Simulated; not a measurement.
# CdSe: a two-dimensional strain map, part 2 of 2

The task, for CdSe: map the energy over biaxial and axial strain.

DFT PBE, scalar-relativistic, plane waves, PAW. Earlier steps stand in the parts before.

## (14) p = -0.025, q = -0.050

input.yaml

```yaml
crystal:
  lattice:
    - [0.0, 2.9935144186, 2.9167576387]
    - [2.9935144186, 0.0, 2.9167576387]
    - [2.9935144186, 2.9935144186, 0.0]
  atoms:
    - { symbol: Cd, position: [0.0, 0.0, 0.0] }
    - { symbol: Se, position: [0.75, 0.75, 0.75] }
basis:
  ecutwfc: 420
kpoints:
  mp_grid: { grid: [10, 10, 10] }
hamiltonian:
  xc: pbe
scf:
  occupations: { method: gaussian, width: 0.05 }
output:
  forces: true
  stress: true
  eigenvalues: true
```

Command:

```bash
> dft run input.yaml --threads 1 --pin off --max-ram 1228MiB --backend cpu --events-out ev --progress --plain --runs-dir out
```

The program printed, cut to the lines that bear on the results:

```text
[...]
SCF converged after 6 iterations
Free energy (F): -13724.641204 eV
[...]
E sigma→0 (E₀):  -13724.641204 eV
Fermi energy:    8.990421 eV
[...]
--- Forces (eV/Å), atoms counted from 1 ---
  atom   1  Cd    -0.00000000     0.00000000     0.00000000
  atom   2  Se     0.00000000    -0.00000000    -0.00000000
[...]
--- Stress (GPa, compression-positive) ---
        7.703513       0.000000       0.000000
        0.000000       7.703513       0.000000
       -0.000000       0.000000       7.916820
  P = ⅓ Tr σ = 7.7746 GPa (77.746 kbar)
--- Band table (eV; the first three rows and the last of 102) ---
  k-point 0: bands = ["-93.2077", "-54.2829", "-54.2774", "-54.2774", "-38.2371", "-38.2327", "-38.2327", "-38.2324", "-38.2269", "-4.4486", "0.3758", "0.3758", "0.3877", "0.8342", "0.8455", "8.5570", "8.5570", "8.6396", "9.3413", "14.5249", "14.5249", "14.5280"]
[...]
```

Wall time 3 s (1 thread of an x86-64 CPU, shared host); peak memory 0.48 GiB.

## (15) p = -0.025, q = 0.000

Edit input.yaml of step 14 so:

```diff
@@ -2,4 +2,4 @@
   lattice:
-    - [0.0, 2.9935144186, 2.9167576387]
-    - [2.9935144186, 0.0, 2.9167576387]
+    - [0.0, 2.9935144186, 3.0702711986]
+    - [2.9935144186, 0.0, 3.0702711986]
     - [2.9935144186, 2.9935144186, 0.0]
```

Command:

```bash
> dft run input.yaml --threads 1 --pin off --max-ram 1228MiB --backend cpu --events-out ev --progress --plain --runs-dir out
```

The program printed, cut to the lines that bear on the results:

```text
Warning: RAYON_NUM_THREADS=1 ignored (pool sized by the plan → 1); use --threads N
[...]
[... 4 set-up lines as earlier in the session ...]
[...]
Crystal: 2 atoms, lattice volume = 55.026 Å³
Basis set: ecut = 420 eV, 1075 PW (Γ), exchange–correlation on 60×60×60 points (8 copies of the dense FFT grid, shifted against one another)
Bands: 22, of which v1, the nominal top of the filled ones, is band 18 counted from 1 (17 counted from 0)
[... 2 set-up lines as earlier in the session ...]
k-points: 102 of 1000 (time reversal used)
[...]
SCF iter   1: F=—  HF=-13724.741511 eV  |F-HF|=—  |Δ(HF+E_count)|=         —  Δρ=9.32e-4  dr2=9.74e-4  ethr=1.77e-3  ⟨swp⟩=5.9  Hψ=9640  notcnv=0
[...]
SCF iter   6: F=-13724.742130 eV  HF=-13724.742130 eV  |F-HF|=8.67e-9  |Δ(HF+E_count)|=   2.28e-7  Δρ=2.78e-6  dr2=2.99e-9  ethr=2.68e-10  ⟨swp⟩=2.1  Hψ=8208  notcnv=0
[...]
SCF converged after 6 iterations
Free energy (F): -13724.742130 eV
[...]
E sigma→0 (E₀):  -13724.742130 eV
Fermi energy:    8.140804 eV
[...]
--- Forces (eV/Å), atoms counted from 1 ---
  atom   1  Cd    -0.00000000    -0.00000000     0.00000000
  atom   2  Se     0.00000000     0.00000000     0.00000000
[...]
--- Stress (GPa, compression-positive) ---
        4.267839      -0.000000      -0.000000
        0.000000       4.267839       0.000000
       -0.000000       0.000000       3.905020
  P = ⅓ Tr σ = 4.1469 GPa (41.469 kbar)
--- Band table (eV; the first three rows and the last of 102) ---
  k-point 0: bands = ["-93.8705", "-54.9425", "-54.9425", "-54.9368", "-38.9015", "-38.9015", "-38.8990", "-38.8971", "-38.8935", "-4.9181", "-0.2114", "-0.1995", "-0.1995", "0.1913", "0.1995", "7.7419", "7.8271", "7.8271", "8.4518", "13.7474", "13.7474", "13.7494"]
[...]
```

Wall time 3.4 s (1 thread of an x86-64 CPU, shared host); peak memory 0.48 GiB.

## (16) p = -0.025, q = 0.050

Edit input.yaml of step 15 so:

```diff
@@ -2,4 +2,4 @@
   lattice:
-    - [0.0, 2.9935144186, 3.0702711986]
-    - [2.9935144186, 0.0, 3.0702711986]
+    - [0.0, 2.9935144186, 3.2237847585]
+    - [2.9935144186, 0.0, 3.2237847585]
     - [2.9935144186, 2.9935144186, 0.0]
```

Command:

```bash
> dft run input.yaml --threads 1 --pin off --max-ram 1228MiB --backend cpu --events-out ev --progress --plain --runs-dir out
```

The program printed, cut to the lines that bear on the results:

```text
[...]
SCF converged after 6 iterations
Free energy (F): -13724.777732 eV
[...]
E sigma→0 (E₀):  -13724.777732 eV
Fermi energy:    7.403573 eV
[...]
--- Forces (eV/Å), atoms counted from 1 ---
  atom   1  Cd    -0.00000000     0.00000000    -0.00000000
  atom   2  Se     0.00000000    -0.00000000     0.00000000
[...]
--- Stress (GPa, compression-positive) ---
        1.731949      -0.000000      -0.000000
       -0.000000       1.731949       0.000000
       -0.000000       0.000000       0.310609
  P = ⅓ Tr σ = 1.2582 GPa (12.582 kbar)
--- Band table (eV; the first three rows and the last of 102) ---
  k-point 0: bands = ["-94.4841", "-55.5586", "-55.5586", "-55.5415", "-39.5035", "-39.5025", "-39.5025", "-39.4897", "-39.4870", "-5.3405", "-0.7649", "-0.7303", "-0.7303", "-0.4091", "-0.3925", "6.9147", "7.1750", "7.1750", "7.6284", "13.0600", "13.0600", "13.0788"]
[...]
```

It took 3.5 s on 1 thread of an x86-64 CPU, shared host; peak memory 0.48 GiB.

## (17) Point p = 0.000, q = -0.025

Edit input.yaml of step 16 so:

```diff
@@ -2,5 +2,5 @@
   lattice:
-    - [0.0, 2.9935144186, 3.2237847585]
-    - [2.9935144186, 0.0, 3.2237847585]
-    - [2.9935144186, 2.9935144186, 0.0]
+    - [0.0, 3.0702711986, 2.9935144186]
+    - [3.0702711986, 0.0, 2.9935144186]
+    - [3.0702711986, 3.0702711986, 0.0]
   atoms:
```

Command:

```bash
> dft run input.yaml --threads 1 --pin off --max-ram 1228MiB --backend cpu --events-out ev --progress --plain --runs-dir out
```

The program printed, cut to the lines that bear on the results:

```text
Warning: RAYON_NUM_THREADS=1 ignored (pool sized by the plan → 1); use --threads N
[...]
[... 4 set-up lines as earlier in the session ...]
[...]
Crystal: 2 atoms, lattice volume = 56.437 Å³
Basis set: ecut = 420 eV, 1099 PW (Γ), exchange–correlation on 60×60×60 points (8 copies of the dense FFT grid, shifted against one another)
Bands: 22, of which v1, the nominal top of the filled ones, is band 18 counted from 1 (17 counted from 0)
[... 2 set-up lines as earlier in the session ...]
k-points: 102 of 1000 (time reversal used)
[...]
SCF iter   1: F=—  HF=-13724.771350 eV  |F-HF|=—  |Δ(HF+E_count)|=         —  Δρ=9.92e-4  dr2=1.17e-3  ethr=1.77e-3  ⟨swp⟩=5.9  Hψ=9639  notcnv=0
[...]
SCF iter   6: F=-13724.771914 eV  HF=-13724.771914 eV  |F-HF|=1.40e-8  |Δ(HF+E_count)|=   5.12e-7  Δρ=3.75e-6  dr2=7.31e-9  ethr=2.78e-10  ⟨swp⟩=5.2  Hψ=9441  notcnv=0
[...]
SCF converged after 6 iterations
Free energy (F): -13724.771914 eV
[...]
E sigma→0 (E₀):  -13724.771914 eV
Fermi energy:    7.754306 eV
[...]
--- Forces (eV/Å), atoms counted from 1 ---
  atom   1  Cd     0.00000000     0.00000000     0.00000000
  atom   2  Se    -0.00000000    -0.00000000     0.00000000
[...]
--- Stress (GPa, compression-positive) ---
        2.510518       0.000000      -0.000000
        0.000000       2.510518      -0.000000
       -0.000000      -0.000000       2.864588
  P = ⅓ Tr σ = 2.6285 GPa (26.285 kbar)
--- Band table (eV; the first three rows and the last of 102) ---
  k-point 0: bands = ["-94.1891", "-55.2623", "-55.2567", "-55.2567", "-39.2195", "-39.2160", "-39.2155", "-39.2155", "-39.2108", "-5.1433", "-0.4891", "-0.4891", "-0.4786", "-0.1184", "-0.1111", "7.4032", "7.4032", "7.4788", "8.0298", "13.3749", "13.3789", "13.3789"]
[...]
```

Wall time 3.4 s (1 thread of an x86-64 CPU, shared host); peak memory 0.48 GiB.

## (18) The scan collected

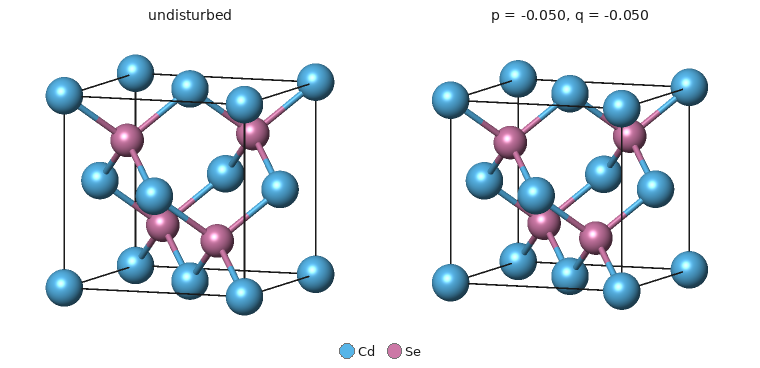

The undisturbed cell and the costliest point of the scan, at one scale, with neighbouring cells.

Energy above the undisturbed cell in meV/atom; points alike by symmetry are filled in, and a dash was not computed:

| p \ q | -0.050 | -0.025 | 0.000 | 0.025 | 0.050 |
| --- | --- | --- | --- | --- | --- |
| -0.050 | 156.8 | 111.7 | 76.8 | 51.4 | 35.2 |
| -0.025 | 74.7 | – | 24.2 | – | 6.4 |
| 0.000 | 26.0 | 9.3 | 0.0 | – | 1.8 |
| 0.025 | – | – | – | – | – |
| 0.050 | 8.7 | – | 19.3 | – | 50.2 |

Pressure in GPa:

| p \ q | -0.050 | -0.025 | 0.000 | 0.025 | 0.050 |
| --- | --- | --- | --- | --- | --- |
| -0.050 | 12.3 | 9.9 | 7.8 | 5.8 | 4.1 |
| -0.025 | 7.8 | – | 4.1 | – | 1.3 |
| 0.000 | 4.1 | 2.6 | 1.3 | – | -1.0 |
| 0.025 | – | – | – | – | – |
| 0.050 | -1.0 | – | -2.7 | – | -4.0 |

Gap on the mesh in eV:

```
 p \ q  -0.050  -0.025  0.000  0.025  0.050
-0.050    0.86    0.78   0.69   0.60   0.51
-0.025    0.70       –   0.62      –   0.45
 0.000    0.55    0.55   0.55      –   0.39
 0.025       –       –      –      –      –
 0.050    0.27       –   0.26      –   0.25
```

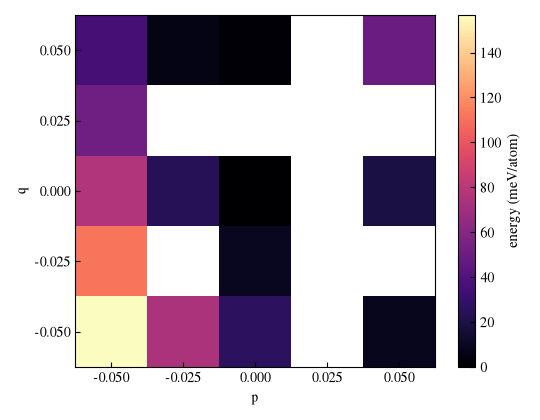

The energy map; blank cells were not computed.

## (19) Summary of results

What follows sums up all 2 parts.

```
                         quantity                                        value
                    highest point  156.8 meV/atom at (p, q) = (-0.050, -0.050)
lowest point away from the origin               1.8 meV/atom at (0.000, 0.050)
```

No computed point lies below the origin. At |p| = |q| = 0.050, points where p and q have the same sign cost 103.5 meV/atom on average, those of opposite sign 21.9: stretching in the plane is cheaper with a contraction along z. The gap on the mesh runs from 0.25 to 0.86 eV over the map.
